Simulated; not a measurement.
# F_i (4-fold void) (+1) in a 64-atom cell of BaSnF6 (R-3), part 2 of 2

Wanted: the geometry of F_i (4-fold void) at charge +1 in BaSnF6 (R-3), and the states that it brings. We take a cell of 64 host atoms with 1 F put in.

Plane-wave PAW DFT, PBEsol; relaxation and single points of a defect supercell at fixed charge in a uniform background.

So far: Set-up; Relaxation, PBEsol.

### Step 2. Relaxation, PBEsol (continued)

Level of this step: plane-wave PAW DFT, PBEsol; relaxation of all atoms of a defect supercell at fixed charge in a uniform background.

Step by step:

```csv
step,energy less that of the first step (eV),largest force component (eV/Å)
1,0.0000,6.0611
2,-2.1846,2.0102
3,-2.9430,0.3121
4,-2.8998,0.4953
5,-3.0516,0.2208
6,-3.0688,0.1812
7,-3.0761,0.1710
8,-3.0903,0.0681
9,-3.0850,0.3409
10,-3.1028,0.0781
11,-3.1105,0.0731
12,-3.1130,0.0775
13,-3.1156,0.0383
14,-3.1073,0.1292
15,-3.1164,0.0213
16,-3.1169,0.0132
```

Relaxation steps 4, 9, 14 were tried and not accepted.

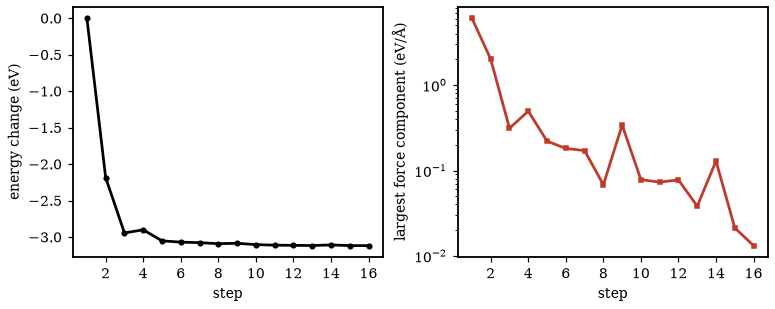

Energy and largest force along the relaxation.

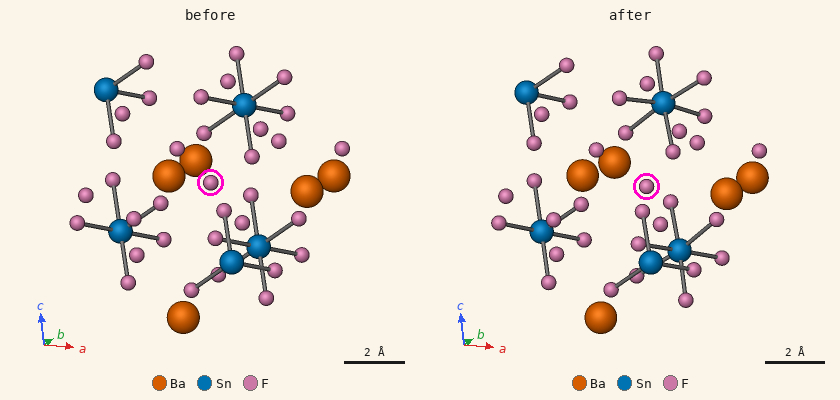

Before and after: the atoms that start within 5 Å of the centre. F65, which moves most, is ringed if it is among them. Bonds to atoms that aren't drawn are left out.

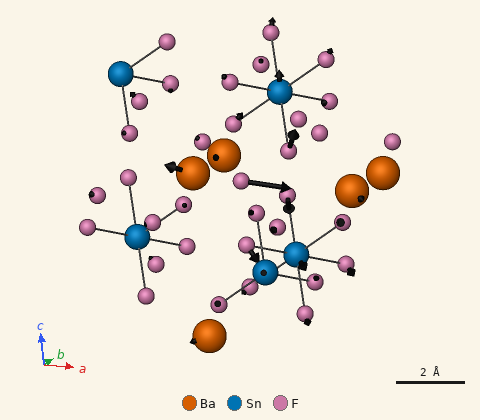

Displacements in the relaxation from the typed sites near the centre, exaggerated, the mean shift taken out; the longest in the cell stands for 0.56 Å. Bonds to atoms that aren't drawn are left out.

The atoms that moved most (Å, from the sites as typed, ahead of the random displacement, the mean shift of all atoms taken out):

| atom | dx | dy | dz | length |
| --- | --- | --- | --- | --- |
| F65 | 0.315 | 0.336 | 0.323 | 0.563 |
| F12 | 0.236 | -0.251 | 0.110 | 0.362 |
| F6 | -0.187 | 0.267 | -0.028 | 0.328 |
| Ba9 | -0.003 | -0.224 | -0.155 | 0.272 |
| F3 | 0.130 | 0.166 | -0.047 | 0.216 |
| Sn2 | -0.033 | 0.165 | 0.002 | 0.168 |
| Sn10 | 0.003 | -0.130 | 0.087 | 0.157 |
| F7 | -0.019 | 0.138 | 0.004 | 0.140 |

The largest force component ends at 0.0132 eV/Å, within the tolerance of 0.02 eV/Å. The energy fell by 3.12 eV, counted from the randomly displaced start.

Neighbours of F65 at the end:

| atom | distance (Å) |
| --- | --- |
| F12 | 2.028 |
| F3 | 2.046 |
| F16 | 2.184 |
| F6 | 2.295 |
| F37 | 2.650 |
| Ba9 | 2.661 |
| F5 | 2.661 |
| Sn2 | 2.669 |

### Step 3. Single point

The relaxed structure is kept and the sampling changed to a 2×2×2 shifted mesh. This run also reports how far each state near the gap is spread, and the spin density at the nuclei.

The sampling is now a 2×2×2 shifted mesh.

The input, qp1_M2.point/input.yaml:

```yaml
crystal:
  checkpoint: "../qp1_M2.relax.run"
  host: checkpoint
total_charge: 1
basis:
  ecutwfc: 420
  xc_grid: 2
hamiltonian:
  xc: pbesol
kpoints:
  mp_grid: { grid: [2, 2, 2], shift: [0.5, 0.5, 0.5] }
magnetization:
  spin_polarized: true
  initial_magnetization: 2
  spin_locking: { lock_magnetization: hard }
scf:
  occupations: { method: fermi_dirac, width: 0.01 }
  max_iter: 100
output:
  forces: true
  eigenvalues: true
  charged_corrections:
    epsilon: [2.44, 2.44, 2.55]
    static_epsilon: [10.54, 10.54, 10.08]
    defect_position: [0.11578, 0.167432, 0.470505]
  eigenstates: { localisation: true }
  populations: true
  efg: {}
  band_densities: [{ bands: [v1, v1] }, { bands: [c1, c1] }]
  write_density: true
  write_potential: true
  volumetric_format: npy
  elf: true
checkpoint:
  read: "../qp1_M2.relax.run"
  write: "../qp1_M2.point.run"
  compress: false
  write_wavefunctions: false
  write_every: 100000
```

The run is started by

```bash
$ dft run input.yaml --threads 4 --pin off --max-ram 7536MiB --backend cpu --events-out ev --progress --plain --runs-dir out
```

Numbers of over 12 decimals in the logs are rounded to 6 here.

Output:

```text
[...]
crystal.checkpoint: the structure is that of <dir>, a `relax` run, at its step 16: its result, under pbesol at a charge of 1 e; 65 atoms read, 0 with a starting moment; crystal.structure_sha256 for this input is
Sn, Ba: output.efg is read without spin–orbit coupling, which moves field gradients at and beside such atoms by some per cent and up to a factor of two; PAW files take it under magnetization.noncollinear and magnetization.spin_orbit
[...]
Crystal: 65 atoms, lattice volume = 935.830 Å³
Basis set: ecut = 420 eV, 18341 PW (Γ), exchange–correlation on 144×144×144 points (8 copies of the dense FFT grid, shifted against one another)
Bands: 333, of which v1, the nominal top of the filled ones, is band 267 counted from 1 (266 counted from 0)
Symmetry: 1 space group operations
[...]
k-points: 4 of 8 (time reversal used)
[...]
Stability of the state it starts from, as read at its close in the collinear treatment: not read negative (Ritz values of 1 − χ₀K, real part plus size of imaginary part, from 0.97 to 0.99, by its mixing steps under no symmetry); [...]
Starting moments: Σ|m| = 2 μB on 65 of 65 sites; this step starts from the density that it was given
[...]
iter 1 solved again at ethr=8.69e-8 eV; its pass at ethr=3.10e-3 eV (dr2=4.64e-4 eV) is discarded
[...]
SCF iter   8: F=-133783.785841 eV  HF=-133783.785841 eV  |F-HF|=1.51e-9  |Δ(HF+E_count)|=   4.19e-9  Δρ=7.09e-7 (↑4.67e-7 ↓7.09e-7)  dr2=8.47e-9  dr2_m=9.63e-10  M=2.000 μB ∫|m|=2.151 μB  ethr=1.87e-11  ⟨swp⟩=7.2  Hψ=14721  notcnv=0
SCF 1 converged in 8 iterations: F = -133783.785841 eV  dr2 = 8.47e-9
[...]
SCF converged after 8 iterations
[...]
Magnetization: 2.0000 μB (268.0000 up, 266.0000 down)
Absolute magnetization: 2.1526 μB (∫|ρ↑−ρ↓|, with the PAW one-centre terms)
[...]
Per-site moments (μB) at R_I (Å): [(0.00192972, 1.129757), (-0.00154975, 0.809008), (0.293146, 0.843870), [... 62 left out ...]
Free energy (F): -133783.785841 eV
[...]
Internal energy: -133783.785841 eV  (E = F + TS)
E sigma→0 (E₀):  -133783.785841 eV
Entropy (-TS):   -0.000001 eV (-0.000 meV/atom)
Fermi energy:    3.546402 (↑ 6.155053, ↓ 3.545702) eV
[...]
--- Forces (eV/Å), atoms counted from 1 ---
  atom   1  Ba    -0.00420960    -0.00781620    -0.00748958
  atom   2  Sn     0.01469373     0.00905006     0.00476977
  atom   3  F      0.00041948    -0.01476015     0.00245131
  [... 2 atoms left out ...]
  atom   6  F     -0.00690977     0.00106694     0.00125042
  [... 2 atoms left out ...]
  atom   9  Ba    -0.00350653    -0.00367654    -0.00595740
  atom  10  Sn     0.00578171     0.00727720    -0.01020437
  [... 1 atom left out ...]
  atom  12  F     -0.00265030    -0.00202783    -0.00118417
  [... 3 atoms left out ...]
  atom  16  F     -0.00295193    -0.00239388    -0.00013473
  [... 5 atoms left out ...]
  atom  22  F      0.00252313    -0.00018813    -0.00225296
  [... 14 atoms left out ...]
  atom  37  F     -0.00333631    -0.00521408    -0.00228065
  [... 27 atoms left out ...]
  atom  65  F      0.00436963     0.01084089    -0.01021721
  max |Σ_I F_I| component: 2.74e-5 eV/Å
--- PAW observables at the nuclei: V_zz in 10²¹ V/m², potentials from the cell's mean, atoms counted from 1 ---
  [... 2 lines on atoms farther from the defect left out ...]
  atom   2  Sn V_zz =    +7.487008   η = 0.9555   by run symmetry: allowed
            electrostatic potential = -8169.093477 V   contact ρ = 1234433.149621 e/Å³   contact ρ_s (e/Å³): all electrons -0.447010, valence -0.438989
  atom   3  F  V_zz =   -12.914548   η = 0.6076   by run symmetry: allowed
[...]
atom   6  F  V_zz =    +8.691727   η = 0.6371   by run symmetry: allowed
[...]
atom   9  Ba V_zz =    +6.565686   η = 0.1806   by run symmetry: allowed
[...]
atom  10  Sn V_zz =    -6.539998   η = 0.6425   by run symmetry: allowed
[...]
atom  12  F  V_zz =   -13.606828   η = 0.6178   by run symmetry: allowed
[...]
atom  16  F  V_zz =   -10.073398   η = 0.3912   by run symmetry: allowed
[...]
atom  22  F  V_zz =   +11.481035   η = 0.3170   by run symmetry: allowed
[...]
atom  37  F  V_zz =   +11.570543   η = 0.2479   by run symmetry: allowed
[...]
atom  65  F  V_zz =   -21.164191   η = 0.3769   by run symmetry: allowed
[...]
F Makov-Payne    = n/a  (the rows are of the electrons' constant alone; dft place-levels tells what screens the charge)
[...]
--- Band table (eV; the first three rows and the last of 8) ---
[...]
[... further k-points left out ...]
--- Löwdin populations: 65 sites ---
  site symbol       q [e]    m [muB]
     0     Ba      8.1764     0.0014
     1     Sn     12.0447    -0.0110
     2      F      7.3737     0.3065
  [... 2 atoms left out ...]
     5      F      7.4851     0.1311
  [... 2 atoms left out ...]
     8     Ba      8.1795    -0.0013
     9     Sn     12.0389    -0.0107
  [... 1 atom left out ...]
    11      F      7.3531     0.3385
  [... 3 atoms left out ...]
    15      F      7.4327     0.1985
  [... 5 atoms left out ...]
    21      F      7.5658     0.0005
  [... 14 atoms left out ...]
    36      F      7.5561     0.0154
  [... 27 atoms left out ...]
    64      F      7.1118     0.8080
  spilling = 0.005257 (of n_electrons = 534.000000)
--- Band densities, each state counted as filled ---
  window                                       electrons  max residual (eV)  cut levels
  bands: [v1, v1]                    1.000000 + 1.000000             1.9e-4           0
  bands: [c1, c1]                    1.000000 + 1.000000             1.8e-4           0
```

Wall time 4.6 min (4 threads of Arm Neoverse V1, shared host); peak memory 5.8 GiB; 18 min of CPU time.

Reading the cycles: dr2 is the Hartree energy of the density residual (eV), the measure of convergence; HF is the Harris–Foulkes estimate of the energy, which meets the free energy F at convergence.

Under PBEsol at a 2×2×2 shifted mesh the largest force component on this structure is 0.01 eV/Å.

From eigenstates.tsv, first k-point; energies on the run's zero. The participation number counts the atoms that a state is spread over, of 65; bands count from 0.

```csv
spin,band,energy (eV),occupation,participation,largest share on,share
down,260,3.262,1.00,25.7,F27,0.08
down,261,3.271,1.00,18.3,F20,0.15
down,262,3.279,1.00,22.7,F20,0.08
down,263,3.326,1.00,28.4,F40,0.08
down,264,3.379,1.00,19.1,F48,0.10
down,265,3.421,1.00,19.5,F19,0.11
down,266,3.679,0.00,5.3,F65,0.36
down,267,3.991,0.00,3.8,F65,0.42
down,268,9.052,0.00,21.5,Sn10,0.15
down,269,9.369,0.00,19.7,Sn10,0.14
down,270,9.452,0.00,25.2,Sn2,0.13
up,262,3.251,1.00,26.1,F40,0.07
up,263,3.257,1.00,20.7,F20,0.13
up,264,3.270,1.00,21.0,F20,0.10
up,265,3.313,1.00,24.4,F40,0.09
up,266,3.364,1.00,21.5,F20,0.09
up,267,3.394,1.00,24.9,F20,0.08
up,268,9.018,0.00,19.0,Sn10,0.16
up,269,9.329,0.00,17.2,Sn2,0.14
up,270,9.432,0.00,30.1,Sn2,0.10
up,271,9.645,0.00,21.6,Sn26,0.14
up,272,9.679,0.00,22.1,Sn50,0.13
```

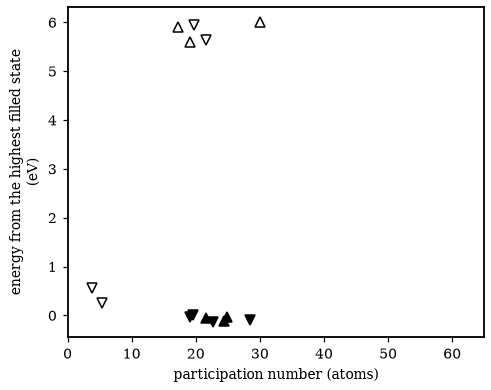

States next to the filling edge at the first k-point: energy against spread. Filled marks are occupied, open marks empty; triangles up and down are the spins.

Under PBEsol at the first k-point of a 2×2×2 shifted mesh, the highest filled state is spin down, spread over 19 of 65 atoms, and the lowest empty one, 0.26 eV above it, is spin down, spread over 5 of 65 atoms.

Löwdin populations of the atoms near the centre, and their excess over far atoms of the same element, which can also hold differences between inequivalent host sites (the log counts sites from 0):

| atom | distance from the centre (Å) | electrons | excess |
| --- | --- | --- | --- |
| F65 | 0.57 | 7.112 | -0.450 |
| F16 | 1.98 | 7.433 | -0.129 |
| F3 | 2.13 | 7.374 | -0.188 |
| F37 | 2.21 | 7.556 | -0.006 |
| Ba9 | 2.22 | 8.179 | 0.004 |
| F12 | 2.30 | 7.353 | -0.209 |
| F6 | 2.55 | 7.485 | -0.077 |
| Sn2 | 3.01 | 12.045 | -0.006 |

The largest moments in the atoms' spheres: F65 0.79, F12 0.33, F3 0.29, F16 0.19, F6 0.12, F31 0.06 μB.

Isotropic hyperfine couplings from the contact spin densities (Fermi contact term with core polarisation, no dipolar part), the largest:

```csv
atom,isotope,distance from the centre (Å),contact spin density (e/Å³),A (MHz)
F3,19F,2.13,0.260,81.1
F12,19F,2.30,0.197,61.5
Sn10,119Sn,3.01,-0.487,60.4
Sn2,119Sn,3.01,-0.447,55.5
F65,19F,0.57,0.112,35.0
F16,19F,1.98,0.0984,30.7
F31,19F,4.48,0.0604,18.8
Sn26,119Sn,5.48,-0.122,15.2
Sn18,119Sn,4.78,-0.0659,8.2
Sn34,119Sn,4.18,-0.0536,6.7
```

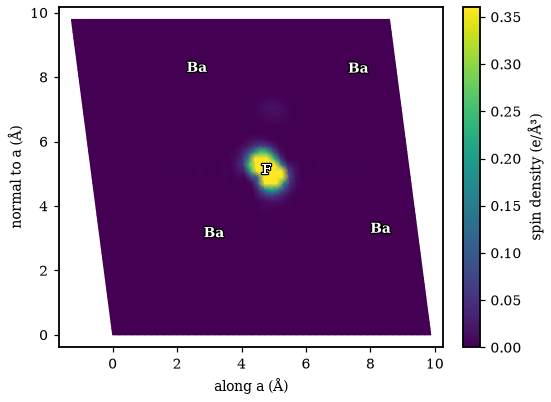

Spin density in the ab plane at fractional z = 0.471, through the centre, with atoms of Ba and F within 0.45 Å of it.

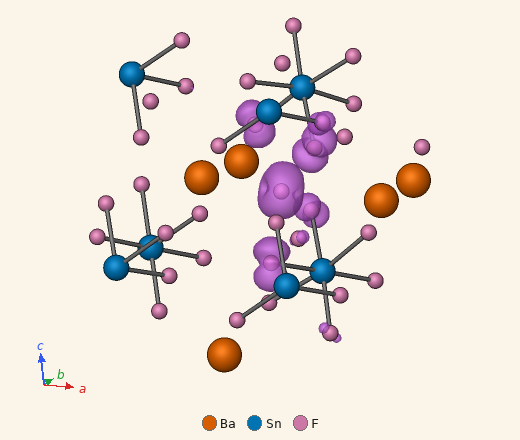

Surface of spin density = 0.081 e/Å³, which holds about 70 % of the integral of its size. Atoms within 5.5 Å of the centre are drawn.

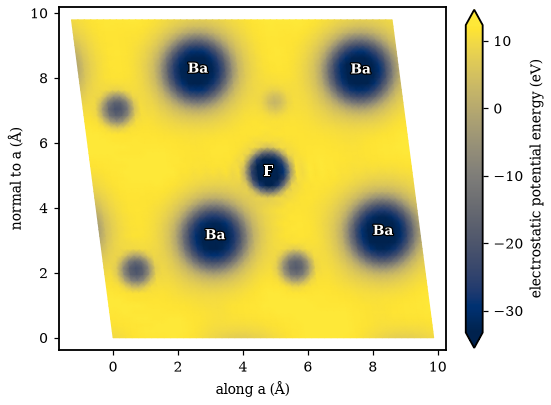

Electrostatic potential energy in the ab plane at fractional z = 0.471, through the centre, with atoms of Ba and F within 0.45 Å of it. With pseudopotentials it is smooth inside the atoms' cores, unlike the true potential.

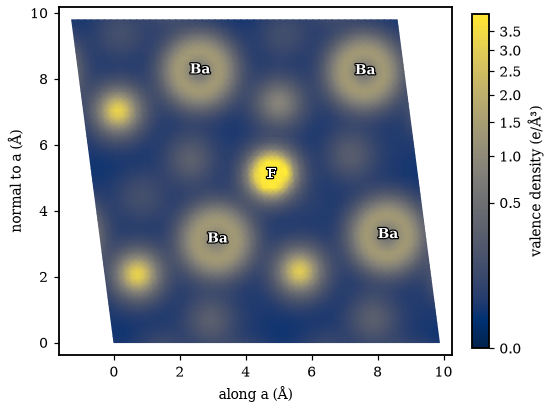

Valence density in the ab plane at fractional z = 0.471, through the centre, with atoms of Ba and F within 0.45 Å of it. It is the smooth field of the valence electrons, not physical close to the nuclei. The colour scale is stretched toward low values.

From the caveats of place-levels on the PBEsol run of this state at a 2×2×2 shifted mesh, each cut to its opening words:

- charge +1 (2 μB): it parts from the run at its places by a charge that spreads by about 1.9 Å along one vector (1.7 Å or more is wide), by the spins about the atoms, where the [...]
- charge +1 (2 μB): the far atoms show a dipole or second moment of the defect's charge, for which the correction takes or leaves out 0.106 eV: further moments aren't read, and [...]
- charge +1 (2 μB): its displacements don't fall off away from the defect: farther atoms stand 0.042 Å off the host's places

### Step 4. What came out

| Quantity | Value |
| --- | --- |
| charge | +1 |
| total moment | 2.00 μB, locked in the input |
| energy over the lowest state of this charge, uncorrected | 0.17 eV |
| energy gained in the first finished relaxation of this state as set up | 3.12 eV, from the start as set up |
| largest displacement from the places given at the start | 0.56 Å |
| neighbours of F65 | F 2.03, F 2.05, F 2.18, F 2.30, F 2.65, Ba 2.66, F 2.66, Sn 2.67 Å |
| correction by place-levels, image charge and alignment (PBEsol) | 0.29 eV |
| highest filled state at the first k-point | spin down, spread over 19 of 65 atoms |
| lowest empty state at the first k-point | 0.26 eV above it, spin down, spread over 5 of 65 atoms |
| largest moment in an atom's sphere | 0.79 μB on F65 |
| largest contact hyperfine coupling | 81 MHz (19F, F3) |

In words: At charge +1 the cell relaxes by 3.12 eV from its start (a figure that depends in part on that start) in its first finished relaxation; after the last one (PBEsol) atoms stand up to 0.56 Å from the places given at the start; at the first k-point the highest filled state is spread over 19 of 65 atoms and the lowest empty one lies 0.26 eV above it. place-levels (PBEsol) holds charge +1 at 0 μB (lowest) and 2 μB (0.18 eV over the lowest), and puts (+1/0) at 0.04 eV above the valence top, with a gap of 5.25 eV. Another run of this charge, with another spin or start, lies 0.17 eV lower under PBEsol at a 2×2×2 shifted mesh, a margin that sampling or further relaxation can turn. The energy fell by 3.117 eV from the randomly displaced start; against the sites as typed, F65 ends farthest off, by 0.56 Å, once the mean shift is taken out. Limits: PBEsol makes the gap too small and tends to spread out bound carriers; spin–orbit coupling, which can matter with heavy atoms, is left out.

[Logs are printed without paths, hosts, clocks, repeated set-up lines and the standing remarks that a program may print on its own settings, such as how far it seeks lower states.]

[Hosts, paths, dates, database ids (printed as entryN), source tags and the programs' standing remarks are cut or masked in the printed files.]

[A defect's name tells the site on which it was built; relaxed atoms can leave that site.]

[For some hosts the program warned that the k-mesh of the response run may be too coarse for force constants and the static dielectric constant; such warnings are not shown here.]
